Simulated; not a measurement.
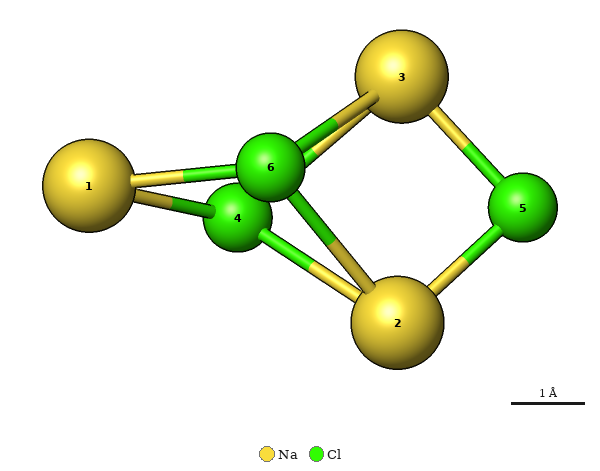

The structure as given in the input (ball-and-stick view, seen at a tilt; atoms are numbered from 1 in the order of the input). Sticks mark near contacts. Bond lengths as drawn: Cl–Na 2.47 to 3.03 Å.

**Na3Cl3 (charge +1): single-point calculation**

Na3Cl3, charge +1, multiplicity 2, computed with UKS PBE0-D4/def2-SVP.

The geometry comes from this level: B3LYP-D4/def2-SVP.

**Input**
```yaml
crystal:
  periodic: [false, false, false]
  atoms:
    - {symbol: Na, position_ang: [-0.853747, 2.392571, 1.994072]}
    - {symbol: Na, position_ang: [0.593681, -1.850935, 0.710346]}
    - {symbol: Na, position_ang: [0.016745, 0.207704, -2.084799]}
    - {symbol: Cl, position_ang: [-1.527451, 0.269557, 0.523802]}
    - {symbol: Cl, position_ang: [0.740476, -2.125793, -1.737026]}
    - {symbol: Cl, position_ang: [1.030307, 1.106886, 0.593596]}
basis:
  gaussian: {orbitals: def2-SVP, initial_orbitals: start.molden}
total_charge: 1
magnetization: {spin_polarized: true, initial_magnetization: 1}
hamiltonian: {xc: pbe0, dispersion: d4}
output: {orbitals: {seedname: orbitals}}
```

Machine: 4 threads of Intel Xeon @ 2.50GHz, 180 GiB of memory available, shared host.

Launched with:
```bash
dft run in.yaml --threads 4 --pin off --events-out ev --progress --plain --max-ram 4787MiB
```

**What the program printed**
```
Functional definition: PBE0
  name "PBE0"
  cite "Adamo & Barone, J. Chem. Phys. 110, 6158 (1999) doi:10.1063/1.478522"
  cite "Perdew, Burke & Ernzerhof, Phys. Rev. Lett. 77, 3865 (1996) doi:10.1103/PhysRevLett.77.3865"
  parent pbe
  parameter a = 0.25
  parameter kappa = 0.804
  parameter beta = 0.06672455060314922
  exchange = (1 - a)*pbe_x(kappa = kappa, mu = beta*pi^2/3) + a*exact_x
  correlation = pbe_c(beta = beta)
883 factors; integrals over basis functions are off by at most 3.1e-4 eV
mean field evaluation 1: about -50780.4574 eV, gradient 2.5e0 eV
mean field evaluation 2: about -50780.4842 eV, gradient 3.3e-2 eV
mean field evaluation 4: about -50780.5585 eV, gradient 5.0e-3 eV
mean field evaluation 8: about -50780.5585 eV, gradient 3.5e-5 eV
mean field evaluation 16: about -50780.4783 eV, gradient 8.5e-1 eV
mean field evaluation 32: about -50780.5585 eV, gradient 2.2e-5 eV
mean field -50780.55853265 eV, -1866.1511057759 hartree, gradient 3.6e-6 eV, S^2 0.753435; 10 other end points of the search recorded, 0 dependent functions left out
reference -50780.55859107 eV, -1866.1511079229 hartree; 42, 41 occupied and 57, 58 virtual orbitals, 883 factors
Total energy: -50780.72589622 eV, -1866.1572562738 hartree
```

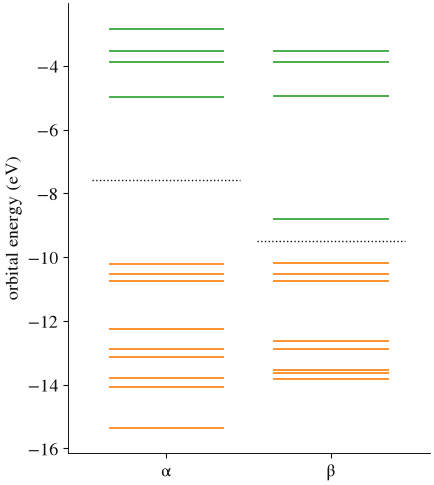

Orbital energies near the frontier for α and β spins; the dotted line parts filled from empty levels, and levels within 0.02 eV of each other stand side by side. α: highest filled −10.20 eV, lowest empty −4.97 eV, 5.23 eV apart; β: highest filled −10.20 eV, lowest empty −8.79 eV, 1.41 eV apart.

**Summary**

- outcome: converged
- total energy: −50780.7259 eV
- mean-field energy: −50780.5586 eV
- dispersion energy: −0.1673 eV
- ⟨S²⟩: 0.753
- SCF solution under orbital rotations: stable
- HOMO (either spin): −10.20 eV
- LUMO (either spin): −8.79 eV
- wall time: 20 s (CPU time 51 s)
- peak memory: 0.4 GiB
